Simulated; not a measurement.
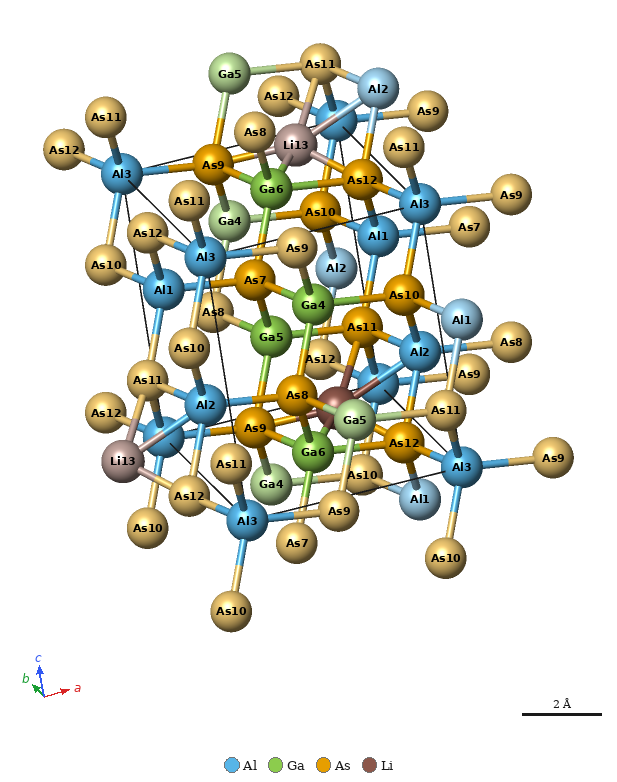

The input geometry of the first run (ball-and-stick view of the cell of the calculation, seen slightly off an axis; neighbours outside the cell are drawn fainter; atoms are numbered from 1 in the order of the input).

**Two runs on LiAl₃Ga₃As₆**

System: LiAl₃Ga₃As₆ (defect cell, 13 atoms in the cell, total charge +1).
Method of the first run: DFT LDA, scalar-relativistic, plane waves, PAW, PAW set soft_1, no spin polarisation.

The structure derives from a Materials Project entry. Text and figures count atoms from 1; the logs count them from 0 in places.

### The input, the first run
```yaml
crystal:
  lattice:
    - [0.0, -2.2931377566, 6.4853043265]
    - [0.0, -6.8794132699, 0.0]
    - [5.9577466548, -3.4397066349, 0.0]
  atoms:
    - { symbol: Al, position: [0.9991920907, 0.6669359698, 0.6666666667] }
    - { symbol: Al, position: [0.9991920907, 0.3336026364, 0.3333333333] }
    - { symbol: Al, position: [0.9991920907, 0.0002693031, 1.0] }
    - { symbol: Ga, position: [0.5005441628, 0.1664852791, 0.6666666667] }
    - { symbol: Ga, position: [0.5005441628, 0.8331519457, 0.3333333333] }
    - { symbol: Ga, position: [0.5005441628, 0.4998186124, 0.0] }
    - { symbol: As, position: [0.3751921342, 0.5416026219, 0.6666666667] }
    - { symbol: As, position: [0.3751921342, 0.2082692886, 0.3333333333] }
    - { symbol: As, position: [0.3751921342, 0.8749359553, 0.0] }
    - { symbol: As, position: [0.8750746123, 0.0416417959, 0.6666666667] }
    - { symbol: As, position: [0.8750746123, 0.7083084626, 0.3333333333] }
    - { symbol: As, position: [0.8750746123, 0.3749751292, 0.0] }
    - { symbol: Li, position: [0.6875292172, 0.6459789879, 0.0833333333] }
total_charge: 1
basis:
  ecutwfc: 420
kpoints:
  mp_grid: { grid: [4, 4, 4] }
hamiltonian:
  xc: lda
  pseudopotentials: { kind: paw, paw: { folder: soft_1 } }
scf:
  occupations: { method: gaussian, width: 0.05 }
output:
  forces: true
  stress: true
  eigenvalues: true
```

Command:
```bash
dft run input.yaml --threads 4 --pin off --max-ram 8192MiB --backend cpu --events-out ev --progress --plain --runs-dir out
```

Hardware: 4 threads of Arm Neoverse V1, 24 GiB of memory available, shared host.

### Output, shortened to warnings, some set-up lines, iterations and results (the first run)
```
Warning: [file] the record states the generating functional pbe (its physics header spells it `PBE`), which answers neither for hamiltonian.xc's functional nor for the lda family's — results may be inconsistent (PPs are generated against a specific XC)
Warning: [file] the record states the generating functional pbe (its physics header spells it `PBE`), which answers neither for hamiltonian.xc's functional nor for the lda family's — results may be inconsistent (PPs are generated against a specific XC)
Warning: [file] the record states the generating functional pbe (its physics header spells it `PBE`), which answers neither for hamiltonian.xc's functional nor for the lda family's — results may be inconsistent (PPs are generated against a specific XC)
Warning: [file] the record states the generating functional pbe (its physics header spells it `PBE`), which answers neither for hamiltonian.xc's functional nor for the lda family's — results may be inconsistent (PPs are generated against a specific XC)
Basis set: ecut = 420 eV, 5219 PW (Γ)
Symmetry: 1 space group operations
k-points: 36 of 64 (time reversal used)
Initial density: superposition of atomic densities (chi_scale 0.1, normalization cell, long waves kept (reshape's long-wave potential 0.05 eV rms))
[...]
SCF iter   1: F=—  HF=-41519.567193 eV  |F-HF|=—  |Δ(HF+E_count)|=         —  Δρ=5.74e-2  dr2=1.19e1  ethr=3.10e-3  ⟨swp⟩=6.4  Hψ=11164  notcnv=0  defer=18
SCF iter   2: F=—  HF=-41516.384878 eV  |F-HF|=—  |Δ(HF+E_count)|=    3.18e0  Δρ=2.60e-2  dr2=2.11e0  ethr=3.10e-3  ⟨swp⟩=3.0  Hψ=5384  notcnv=0  defer=260
SCF iter   3: F=—  HF=-41515.603121 eV  |F-HF|=—  |Δ(HF+E_count)|=   7.82e-1  Δρ=8.43e-3  dr2=2.11e-1  ethr=1.51e-3  ⟨swp⟩=3.0  Hψ=4593  notcnv=0  defer=260
SCF iter   4: F=—  HF=-41515.514966 eV  |F-HF|=—  |Δ(HF+E_count)|=   8.82e-2  Δρ=3.51e-3  dr2=2.70e-2  ethr=1.51e-4  ⟨swp⟩=3.0  Hψ=4956  notcnv=0  defer=260
SCF iter   5: F=—  HF=-41515.511875 eV  |F-HF|=—  |Δ(HF+E_count)|=   3.09e-3  Δρ=9.70e-4  dr2=3.12e-3  ethr=1.93e-5  ⟨swp⟩=2.1  Hψ=4478  notcnv=0  defer=153
SCF iter   6: F=—  HF=-41515.512082 eV  |F-HF|=—  |Δ(HF+E_count)|=   2.07e-4  Δρ=3.15e-4  dr2=3.32e-4  ethr=2.23e-6  ⟨swp⟩=2.0  Hψ=5302  notcnv=0  defer=153
SCF iter   7: F=—  HF=-41515.511958 eV  |F-HF|=—  |Δ(HF+E_count)|=   1.25e-4  Δρ=1.10e-4  dr2=2.72e-5  ethr=2.37e-7  ⟨swp⟩=2.0  Hψ=5311  notcnv=0  defer=153
SCF iter   8: F=—  HF=-41515.511960 eV  |F-HF|=—  |Δ(HF+E_count)|=   2.58e-6  Δρ=3.98e-5  dr2=3.34e-6  ethr=1.94e-8  ⟨swp⟩=2.0  Hψ=5280  notcnv=0  defer=153
SCF iter   9: F=—  HF=-41515.511962 eV  |F-HF|=—  |Δ(HF+E_count)|=   2.32e-6  Δρ=2.03e-5  dr2=7.91e-7  ethr=2.39e-9  ⟨swp⟩=2.0  Hψ=4704  notcnv=0  defer=153
SCF iter  10: F=-41515.511962 eV  HF=-41515.511962 eV  |F-HF|=1.63e-8  |Δ(HF+E_count)|=   8.63e-7  Δρ=3.98e-6  dr2=3.52e-8  ethr=7.14e-11  ⟨swp⟩=11.5  Hψ=15637  notcnv=0
SCF 1 converged in 10 iterations: F = -41515.511962 eV  dr2 = 3.52e-8
SCF converged after 10 iterations
Free energy (F): -41515.511962 eV
Harris-Foulkes:  -41515.511962 eV  (|F-HF|=1.63e-8)
Internal energy: -41515.511962 eV  (E = F + TS)
E sigma→0 (E₀):  -41515.511962 eV
Fermi energy:    7.683109 eV
--- Per-component energies (eV) ---
  E_band       = -1856.689580
  E_kinetic    = 1011.844472
  E_local      = -19157.940238  (includes V_loc(G=0)·N_el)
  E_nonlocal   = -2599.182904
  E_hartree    = 10782.341356
  E_xc         = -728.400230
  E_vxc        = -709.236068  (∫ρ·V_xc dr)
  E_paw        = -18697.085541  (= ΣΔE_a)
  E_vpaw       = -1966.850605  (= ΣTr[D̂ρ^β])
  E_aug_tail   = -0.000376  (compensation charges beyond the density's cutoff)
  E_ewald      = -12144.892467
  E_core_change = 17.803968  (= ΣΔE_core)
  E_smearing   = -0.000000  (= −TS)
  E_closure    = -0.000000  (closes the sum)
  E_deformation_potential = 14.196019  (in the stress; not in F)
  Σ components = -41515.511962   (vs F -41515.511962, Δ=0.00e0)
--- Forces (eV/Å), atoms counted from 1 ---
  atom   1  Al    -0.04944463    -0.15489131     0.20965873
  atom   2  Al     0.50329748     0.14953047     0.73693885
  atom   3  Al    -0.03572625     0.20337742    -0.06271500
  atom   4  Ga    -0.18163462    -0.14348489     0.01315672
  atom   5  Ga     0.45711317    -0.48367337    -0.35995558
  atom   6  Ga    -0.49780316     1.77978778    -1.30480385
  atom   7  As     0.06310403     0.03915646     0.01798044
  atom   8  As    -0.03553510     0.05645772     0.02448888
  atom   9  As    -0.33955870    -0.42619151    -1.33850220
  atom  10  As     0.02525365     0.00756182    -0.04214162
  atom  11  As    -0.03728331    -0.03438536     0.01711661
  atom  12  As    -0.30459542     1.07327801     0.76297199
  atom  13  Li     0.43280869    -2.06655265     1.32583243
  max |Σ_I F_I| component: 2.94e-5 eV/Å
--- Stress (GPa, compression-positive) ---
        2.754333      -0.650915       0.623059
       -0.650915       4.708180       0.381717
        0.623059       0.381718       5.397536
  P = ⅓ Tr σ = 4.2867 GPa (42.867 kbar)
```

The input of the second run differs as follows (lines with − go, lines with + come):
```diff
-basis:
-  ecutwfc: 420
+  mixing: { algorithm: anderson, beta: 0.9 }
```

Predict how the results change.

The energy doesn't change within 0.01 meV per atom. The SCF takes 11 iterations against 10.

### Output, shortened to warnings, some set-up lines, iterations and results (the second run)
```
Warning: [file] the record states the generating functional pbe (its physics header spells it `PBE`), which answers neither for hamiltonian.xc's functional nor for the lda family's — results may be inconsistent (PPs are generated against a specific XC)
Warning: [file] the record states the generating functional pbe (its physics header spells it `PBE`), which answers neither for hamiltonian.xc's functional nor for the lda family's — results may be inconsistent (PPs are generated against a specific XC)
Warning: [file] the record states the generating functional pbe (its physics header spells it `PBE`), which answers neither for hamiltonian.xc's functional nor for the lda family's — results may be inconsistent (PPs are generated against a specific XC)
Warning: [file] the record states the generating functional pbe (its physics header spells it `PBE`), which answers neither for hamiltonian.xc's functional nor for the lda family's — results may be inconsistent (PPs are generated against a specific XC)
Basis set: ecut = 420 eV, 5219 PW (Γ)
Symmetry: 1 space group operations
k-points: 36 of 64 (time reversal used)
Initial density: superposition of atomic densities (chi_scale 0.1, normalization cell, long waves kept (reshape's long-wave potential 0.05 eV rms))
[...]
SCF iter   1: F=—  HF=-41519.567193 eV  |F-HF|=—  |Δ(HF+E_count)|=         —  Δρ=5.74e-2  dr2=1.19e1  ethr=3.10e-3  ⟨swp⟩=6.4  Hψ=11164  notcnv=0  defer=18
SCF iter   2: F=—  HF=-41516.056059 eV  |F-HF|=—  |Δ(HF+E_count)|=    3.51e0  Δρ=1.50e-2  dr2=1.15e0  ethr=3.10e-3  ⟨swp⟩=4.0  Hψ=6889  notcnv=0  defer=266  κ⁻¹=1.0e0(r=1)
SCF iter   3: F=—  HF=-41515.749835 eV  |F-HF|=—  |Δ(HF+E_count)|=   3.06e-1  Δρ=9.68e-3  dr2=2.96e-1  ethr=8.22e-4  ⟨swp⟩=3.4  Hψ=5758  notcnv=0  defer=158  κ⁻¹=1.2e-1(r=2)
SCF iter   4: F=—  HF=-41515.654052 eV  |F-HF|=—  |Δ(HF+E_count)|=   9.58e-2  Δρ=8.98e-3  dr2=1.22e-1  ethr=2.11e-4  ⟨swp⟩=3.1  Hψ=7041  notcnv=0  defer=155  κ⁻¹=2.2e-2(r=3)
SCF iter   5: F=—  HF=-41515.513449 eV  |F-HF|=—  |Δ(HF+E_count)|=   1.41e-1  Δρ=1.15e-3  dr2=2.92e-3  ethr=8.69e-5  ⟨swp⟩=2.0  Hψ=4426  notcnv=0  defer=155  κ⁻¹=1.3e-3(r=4)
SCF iter   6: F=—  HF=-41515.513292 eV  |F-HF|=—  |Δ(HF+E_count)|=   1.57e-4  Δρ=5.82e-4  dr2=8.83e-4  ethr=2.08e-6  ⟨swp⟩=2.0  Hψ=5245  notcnv=0  defer=155  κ⁻¹=1.0e-4(r=5)
SCF iter   7: F=—  HF=-41515.512117 eV  |F-HF|=—  |Δ(HF+E_count)|=   1.17e-3  Δρ=2.06e-4  dr2=8.08e-5  ethr=6.31e-7  ⟨swp⟩=2.0  Hψ=5245  notcnv=0  defer=155  κ⁻¹=1.9e-5(r=6)
SCF iter   8: F=—  HF=-41515.511985 eV  |F-HF|=—  |Δ(HF+E_count)|=   1.33e-4  Δρ=1.28e-4  dr2=2.38e-5  ethr=5.77e-8  ⟨swp⟩=2.0  Hψ=5394  notcnv=0  defer=155  κ⁻¹=7.8e-7(r=7)
SCF iter   9: F=—  HF=-41515.511965 eV  |F-HF|=—  |Δ(HF+E_count)|=   1.95e-5  Δρ=4.53e-5  dr2=3.28e-6  ethr=1.70e-8  ⟨swp⟩=2.0  Hψ=5244  notcnv=0  defer=155  κ⁻¹=1.6e-6(r=7)
SCF iter  10: F=—  HF=-41515.511962 eV  |F-HF|=—  |Δ(HF+E_count)|=   3.00e-6  Δρ=1.78e-5  dr2=5.72e-7  ethr=2.35e-9  ⟨swp⟩=2.0  Hψ=4156  notcnv=0  defer=155  κ⁻¹=1.8e-6(r=7)
SCF iter  11: F=-41515.511962 eV  HF=-41515.511962 eV  |F-HF|=8.35e-9  |Δ(HF+E_count)|=   6.37e-7  Δρ=2.43e-6  dr2=7.89e-9  ethr=7.14e-11  ⟨swp⟩=13.4  Hψ=15416  notcnv=0
SCF 1 converged in 11 iterations: F = -41515.511962 eV  dr2 = 7.89e-9
SCF converged after 11 iterations
Stability not checked: this state was not tested for a lower state beside it, because the mixer in use, unlike msr1, does not test its closes by its own steps (another_mixer; see scf.mixing.algorithm and scf.lower_state_search)
Free energy (F): -41515.511962 eV
Harris-Foulkes:  -41515.511962 eV  (|F-HF|=8.35e-9)
Internal energy: -41515.511962 eV  (E = F + TS)
E sigma→0 (E₀):  -41515.511962 eV
Fermi energy:    7.683112 eV
--- Per-component energies (eV) ---
  E_band       = -1856.676901
  E_kinetic    = 1011.845478
  E_local      = -19157.931549  (includes V_loc(G=0)·N_el)
  E_nonlocal   = -2599.183972
  E_hartree    = 10782.330958
  E_xc         = -728.400737
  E_vxc        = -709.236708  (∫ρ·V_xc dr)
  E_paw        = -18697.083264  (= ΣΔE_a)
  E_vpaw       = -1966.839163  (= ΣTr[D̂ρ^β])
  E_aug_tail   = -0.000376  (compensation charges beyond the density's cutoff)
  E_ewald      = -12144.892467
  E_core_change = 17.803968  (= ΣΔE_core)
  E_smearing   = -0.000000  (= −TS)
  E_closure    = 0.000000  (closes the sum)
  E_deformation_potential = 14.196019  (in the stress; not in F)
  Σ components = -41515.511962   (vs F -41515.511962, Δ=0.00e0)
--- Forces (eV/Å), atoms counted from 1 ---
  atom   1  Al    -0.04944629    -0.15490357     0.20967474
  atom   2  Al     0.50330337     0.14953455     0.73695222
  atom   3  Al    -0.03573009     0.20338826    -0.06269425
  atom   4  Ga    -0.18163571    -0.14348843     0.01313974
  atom   5  Ga     0.45711285    -0.48367099    -0.35998072
  atom   6  Ga    -0.49779988     1.77978053    -1.30482936
  atom   7  As     0.06310233     0.03915903     0.01799286
  atom   8  As    -0.03553619     0.05645416     0.02450063
  atom   9  As    -0.33956285    -0.42619607    -1.33850885
  atom  10  As     0.02525297     0.00756157    -0.04214726
  atom  11  As    -0.03727749    -0.03438895     0.01711447
  atom  12  As    -0.30459914     1.07329604     0.76297456
  atom  13  Li     0.43281216    -2.06652835     1.32581363
  max |Σ_I F_I| component: 3.95e-6 eV/Å
--- Stress (GPa, compression-positive) ---
        2.753965      -0.650892       0.623048
       -0.650892       4.707769       0.381717
        0.623048       0.381717       5.397097
  P = ⅓ Tr σ = 4.2863 GPa (42.863 kbar)
```

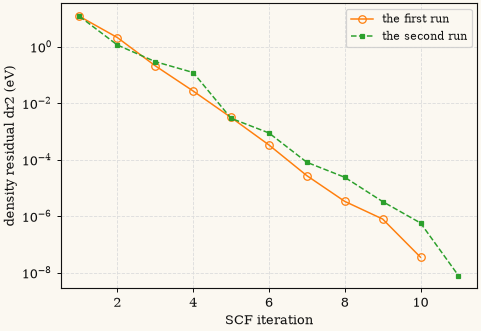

Convergence of the two runs: density residual dr2 against the SCF iteration. The first run takes 10 iterations in all, and the second run takes 11.

### The two runs side by side

| quantity | the first run | the second run |
| --- | --- | --- |
| outcome | converged | converged |
| free energy per atom (eV) | −3193.5009 | −3193.5009 |
| gap on the mesh (eV) | 0.83 | 0.83 |
| largest force (eV/Å) | 2.493 | 2.493 |
| SCF iterations | 10 | 11 |
| irreducible k-points | 36 | 36 |
| plane waves at Γ | 5219 | 5219 |
| wall time (shared host) | 27 s | 29 s |

For both runs: Warnings: the PAW datasets were made with another functional.
